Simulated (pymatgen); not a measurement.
# TiAu seen with X-rays and with neutrons

TiAu, orthorhombic, space group Pmma (No. 51), a = 4.615 Å, b = 2.955 Å and c = 4.948 Å (computed by DFT). The two patterns below are simulations from the same structure, for Cu Kα₁ radiation (1.5406 Å) and neutrons of 2.52 Å (without magnetic scattering). The axis Q = 4π sin θ/λ doesn’t depend on the wavelength, so lines of the same planes stand at the same place.

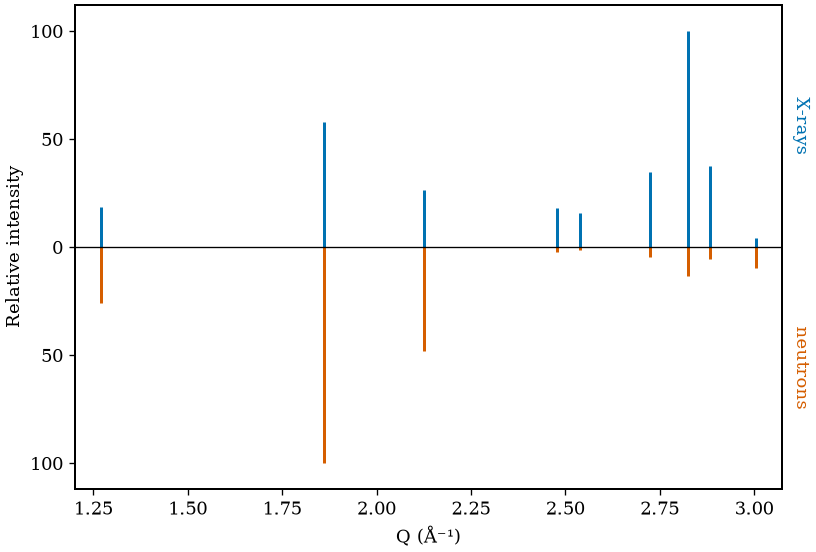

In the range that both cover, (111) (d = 2.223 Å) is the strongest line with X-rays and (101) (d = 3.375 Å) with neutrons. (101) goes from 58 % with X-rays to 100 % with neutrons. (111) goes from 100 % with X-rays to 13 % with neutrons. X-rays scatter from electrons, so Au with 79 of them outweighs Ti with 22, and the atoms' scattering falls off towards high Q. Neutrons scatter from nuclei, without such a fall-off, and with scattering lengths that have nothing to do with the number of electrons: 7.6 fm for Au and −3.4 fm for Ti. The negative sign of Ti means a phase opposite to that of the other nuclei. The X-ray pattern was computed with B factors of 0.5 to 0.8 Å², the neutron pattern with B factors of 1.2 to 1.6 Å². Both patterns are scaled to their strongest line in the range shown; lines under about 1 % are missing.

Measured cost of the runs behind these results (pymatgen, TiAu), all on 1 thread of Arm Neoverse V2, shared host:

| run | wall time |
| --- | --- |
| X-ray powder pattern | 1.1 s |
| neutron powder pattern | 1.1 s |
